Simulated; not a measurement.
# Sc_Ca in CaO (Fm-3m), charge +1, part 2 of 2

One charge state (+1) of a substitutional impurity in CaO (Fm-3m), run in a cell of 54 host atoms with 1 Ca taken out and 1 Sc put in.

Plane-wave PAW DFT, r2SCAN; relaxation and single points of a defect supercell at fixed charge in a uniform background.

So far: Set-up; Relaxation, r2SCAN.

## Step 3: Levels and charges at this geometry

Level of this step: plane-wave PAW DFT, r2SCAN; single point of a charged defect supercell on the structure relaxed with r2SCAN; PAW set soft_1.

Defect states can disperse in a cell of this size, so the energy is taken again at a 2×2×2 shifted mesh, on the relaxed structure. This run also reports how far each state near the gap is spread.

The sampling is now a 2×2×2 shifted mesh.

qp1.point/input.yaml reads:

```yaml
crystal:
  checkpoint: "../qp1.relax.run"
  host: checkpoint
total_charge: 1
basis:
  ecutwfc: 500
  xc_grid: 2
hamiltonian:
  xc: r2scan
  pseudopotentials: { kind: paw, paw: { folder: soft_1 } }
kpoints:
  mp_grid: { grid: [2, 2, 2], shift: [0.5, 0.5, 0.5] }
scf:
  occupations: { method: fermi_dirac, width: 0.01 }
  max_iter: 80
output:
  forces: true
  eigenvalues: true
  charged_corrections:
    epsilon: 3.85
    static_epsilon: 16.67
    defect_position: [0.666667, 0.666667, 0.333333]
  eigenstates: { localisation: true }
  populations: true
checkpoint:
  read: "../qp1.relax.run"
  write: "../qp1.point.run"
  compress: false
  write_wavefunctions: false
  write_every: 100000
```

Started as:

```sh
$ dft run input.yaml --threads 4 --pin off --max-ram 15073MiB --backend cpu --events-out ev --progress --plain --runs-dir out
```

Numbers of over 12 decimals in the logs are rounded to 6 here.

Log:

```text
[...]
crystal.checkpoint: the structure is that of <dir>, a `relax` run, at its step 4: its result, under r2scan at a charge of 1 e; 54 atoms read, 0 with a starting moment; crystal.structure_sha256 for this input is
[...]
Crystal: 54 atoms, lattice volume = 744.345 Å³
Basis set: ecut = 500 eV, 18883 PW (Γ), exchange–correlation on 150×150×150 points (8 copies of the dense FFT grid, shifted against one another)
Bands: 270, of which v1, the nominal top of the filled ones, is band 216 counted from 1 (215 counted from 0)
Symmetry: 1 space group operations
[...]
k-points: 4 of 8 (time reversal used)
[...]
SCF iter   6: F=-64970.547828 eV  HF=-64970.547828 eV  |F-HF|=8.53e-9  |Δ(HF+E_count)|=   5.96e-8  Δρ=2.67e-6  dr2=4.12e-8  dr2_τ=6.90e-9  ethr=2.31e-11  ⟨swp⟩=17.5  Hψ=5912  notcnv=0
SCF 1 converged in 6 iterations: F = -64970.547828 eV  dr2 = 4.12e-8
[...]
SCF converged after 6 iterations
Free energy (F): -64970.547828 eV
[...]
Internal energy: -64970.547828 eV  (E = F + TS)
E sigma→0 (E₀):  -64970.547828 eV
Fermi energy:    9.570302 eV
[...]
--- Forces (eV/Å), atoms counted from 1 ---
  atom   1  Ca     0.00264163     0.00470754    -0.00457503
  atom   2  O      0.00563296     0.00347413    -0.00195544
  [... 18 atoms left out ...]
  atom  21  Ca    -0.00222542     0.00519870     0.00373708
  [... 6 atoms left out ...]
  atom  28  O     -0.00570349    -0.00098987    -0.01446811
  [... 3 atoms left out ...]
  atom  32  O     -0.00536381    -0.01090614    -0.00169836
  atom  33  Ca     0.00482283     0.00477446     0.00340062
  atom  34  O      0.00345230     0.00283348     0.00333593
  [... 9 atoms left out ...]
  atom  44  O     -0.02125699    -0.00042523    -0.00087458
  [... 1 atom left out ...]
  atom  46  O      0.00130630     0.01175605     0.00376262
  [... 2 atoms left out ...]
  atom  49  Ca     0.00547763     0.00527598     0.00239697
  atom  50  O     -0.00126717     0.00376419     0.01435597
  atom  51  Sc     0.01469523    -0.00499784    -0.00400401
  [... 3 atoms left out ...]
  max |Σ_I F_I| component: 7.80e-2 eV/Å
--- Charged-cell corrections in eV (Makov–Payne, q = +1.000 e, ε = 3.850 of the electrons, 16.670 with the ions) ---
[...]
E_corr1          = +0.595995  (monopole, q²α_M/2εL)
  F Makov-Payne    = n/a  (the rows are of the electrons' constant alone; dft place-levels tells what screens the charge)
[...]
--- Band table (eV) ---
[...]
[... further k-points left out ...]
--- Löwdin populations: 54 sites ---
  site symbol       q [e]
     0     Ca      8.3348
     1      O      7.3633
  [... 18 atoms left out ...]
    20     Ca      8.3293
  [... 6 atoms left out ...]
    27      O      7.2169
  [... 3 atoms left out ...]
    31      O      7.2171
    32     Ca      8.3293
    33      O      7.2188
  [... 9 atoms left out ...]
    43      O      7.2153
  [... 1 atom left out ...]
    45      O      7.2170
  [... 2 atoms left out ...]
    48     Ca      8.3293
    49      O      7.2168
    50     Sc      9.8712
  [... 3 atoms left out ...]
  spilling = 0.017471 (of n_electrons = 432.000000)
```

Elapsed: 68 s, on 4 threads of Intel Xeon Platinum 8259CL at 2.50GHz (Skylake/Cascade Lake), shared host; peak memory 4.8 GiB.

In the SCF lines HF is the Harris–Foulkes energy and dr2 the Hartree energy of the density residual, in eV; the loop may stop once dr2 is under the threshold and the program's other checks hold. Hψ counts applications of the Hamiltonian.

Under r2SCAN at a 2×2×2 shifted mesh the largest force component on this structure is 0.02 eV/Å.

From eigenstates.tsv, first k-point; energies on the run's zero. The participation number counts the atoms that a state is spread over, of 54; bands count from 0.

| spin | band | energy (eV) | occupation | participation | largest share on | share |
| --- | --- | --- | --- | --- | --- | --- |
| both | 210 | 7.087 | 2.00 | 19.0 | O26 | 0.10 |
| both | 211 | 7.087 | 2.00 | 19.0 | O26 | 0.10 |
| both | 212 | 7.102 | 2.00 | 20.6 | O20 | 0.07 |
| both | 213 | 7.220 | 2.00 | 25.8 | O26 | 0.06 |
| both | 214 | 7.365 | 2.00 | 26.3 | O20 | 0.05 |
| both | 215 | 7.365 | 2.00 | 26.3 | O30 | 0.05 |
| both | 216 | 11.967 | 0.00 | 20.5 | Sc51 | 0.18 |
| both | 217 | 11.967 | 0.00 | 20.5 | Sc51 | 0.18 |
| both | 218 | 12.002 | 0.00 | 18.3 | Sc51 | 0.20 |
| both | 219 | 12.501 | 0.00 | 36.2 | Sc51 | 0.09 |
| both | 220 | 12.521 | 0.00 | 31.1 | Sc51 | 0.12 |

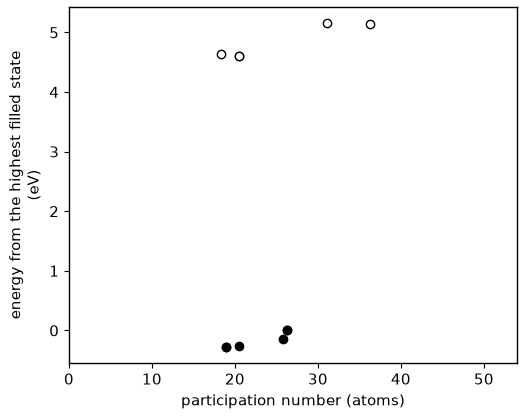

States next to the filling edge at the first k-point: energy against spread. Filled marks are occupied, open marks empty.

Under r2SCAN at the first k-point of a 2×2×2 shifted mesh, the highest filled state is spread over 26 of 54 atoms, and the lowest empty one, 4.60 eV above it, is spread over 21 of 54 atoms.

Valence electrons by atom (Löwdin), nearest atoms first, with the excess over far atoms of the same element, which can also hold differences between inequivalent host sites (the log counts sites from 0):

| atom | distance from the centre (Å) | electrons | excess |
| --- | --- | --- | --- |
| Sc51 | 0.01 | 9.871 | - |
| O32 | 2.21 | 7.217 | -0.146 |
| O28 | 2.21 | 7.217 | -0.146 |
| O44 | 2.21 | 7.215 | -0.148 |
| O50 | 2.21 | 7.217 | -0.146 |
| O34 | 2.21 | 7.219 | -0.144 |
| O46 | 2.22 | 7.217 | -0.146 |
| Ca33 | 3.38 | 8.329 | -0.006 |

From the caveats of place-levels on the r2SCAN run of this state at a 2×2×2 shifted mesh, each cut to its opening words:

- charge +1: how wide its charge is, is not read beside other atoms or cores, and a band state would take no correction
- charge +1: its alignment with the host at atomic sites is doubtful: the cell is too small to show whether the defect's potential has decayed: take a larger one

## Step 4: Results

```
charge                                                                 : +1
total moment                                                           : none, the run has no spin polarisation
energy gained in the first finished relaxation of this state as set up : 1.51 eV, from the randomly displaced start
largest displacement from the ideal sites                              : 0.19 Å
neighbours of Sc51                                                     : O 2.21, O 2.21, O 2.21, O 2.21, O 2.21, O 2.22 Å
move of Sc51 off its site                                              : 0.00 Å
highest filled state at the first k-point                              : spread over 26 of 54 atoms
lowest empty state at the first k-point                                : 4.60 eV above it, spread over 21 of 54 atoms
```

In words: At charge +1 the cell relaxes by 1.51 eV from its start (a figure that depends in part on that start) in its first finished relaxation; after the last one (r2SCAN) atoms stand up to 0.19 Å from the ideal sites; at the first k-point the highest filled state is spread over 26 of 54 atoms and the lowest empty one lies 4.60 eV above it. place-levels (r2SCAN) holds charge +1 at 0 μB, and puts (+1/0) at 4.24 eV (no change of the lowest state) above the valence top, with a gap of 4.20 eV. The energy fell by 1.506 eV from the randomly displaced start; against the sites as typed, O44 ends farthest off, by 0.19 Å, once the mean shift is taken out. Against a neutral run at the same places, place-levels reads the difference in charge as wide (3.06 Å where it is widest against the cell, wide from 1.44 Å); the carrier so read can be that of either run. What this leaves open: r2SCAN makes the gap too small and tends to spread out bound carriers.

[Logs are printed without paths, hosts, clocks, repeated set-up lines and the standing remarks that a program may print on its own settings, such as how far it seeks lower states.]

[Hosts, paths, dates, database ids (printed as entryN), source tags and the programs' standing remarks are cut or masked in the printed files.]

[A defect's name tells the site on which it was built; relaxed atoms can leave that site.]

[For some hosts the program warned that the k-mesh of the response run may be too coarse for force constants and the static dielectric constant; such warnings are not shown here.]
